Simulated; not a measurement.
# BeS: pressure against volume, fitted and tested on a withheld row

The database entry behind the starting cell differs from later determinations by our own check (0.1 to 0.3 % short, probably kX units), so it need not match the best structure at ambient conditions.

System: BeS, 1 Be and 1 S in the cell, space group F-43m. From the study “Grüneisen parameters and expansion of BeS (F-43m)”.

Method: DFT PBE, scalar-relativistic, plane waves, PAW. Settings shared by all rows: cutoff 420 eV, 8×8×8 k-mesh, fixed occupations.

Each row is one run; the cell is scaled evenly and the fractional positions agree within 0.0002.

The table, with one value held back (times on 2 threads of Arm Neoverse V2, shared host):

```
volume (Å³/atom)  pressure (GPa)    time
          14.056           3.007  0.57 s
          14.274           1.453   0.6 s
          14.709          -1.339  0.59 s
          14.926               ?  0.58 s
          15.216          -4.127  0.65 s
```

**Question.** Choose a law, fit it, and give the withheld pressure (volume = 14.926 Å³/atom).

**Law.** The bulk modulus is B = −dP/d ln V, and it changes with volume, so the pressure is fitted as a parabola in u = ln(V/14.709). In symbols, P = c0 + c1 u + c2 u², with pressure in GPa.

**Fit.** Least squares on 4 rows gives c0 = -1.34004, c1 = -87.9917 and c2 = 169.951.

```csv
volume (Å³/atom),u,computed,fit,computed − fit
14.056,-0.04541,3.007,3.0061,0.0009
14.274,-0.03002,1.453,1.4546,-0.0016
14.709,0,-1.339,-1.3400,0.0010
15.216,0.033888,-4.127,-4.1267,-0.0003
```

At V = 14.709, where u = 0, the slope gives B = −dP/d ln V = 88 GPa. The fit crosses zero pressure at u = -0.0148, V = 14.49 Å³/atom.

**Prediction.** At volume = 14.926 Å³/atom, u = 0.014645, so the law predicts -2.5922 GPa. The computed value is -2.591 GPa, 0.0012 above the prediction (under 0.1 % of it). The row lies between fitted rows, so this is an interpolation.

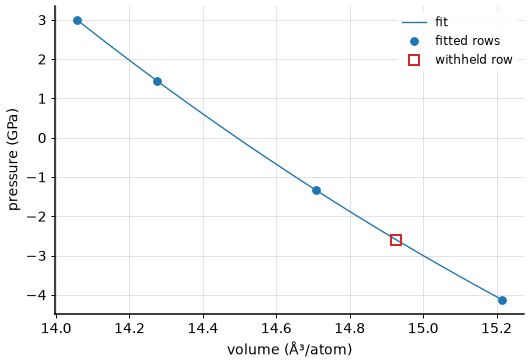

The rows, the fitted law and the withheld row.

[Logs are printed without paths, hosts, clocks, repeated set-up lines and the standing remarks that a program may print on its own settings, such as how far it seeks lower states.]

[Hosts, paths, dates, database ids (printed as entryN), source tags and the programs' standing remarks are cut or masked in the printed files.]

[A step with changed settings may run another functional than the one named; its input shows which.]
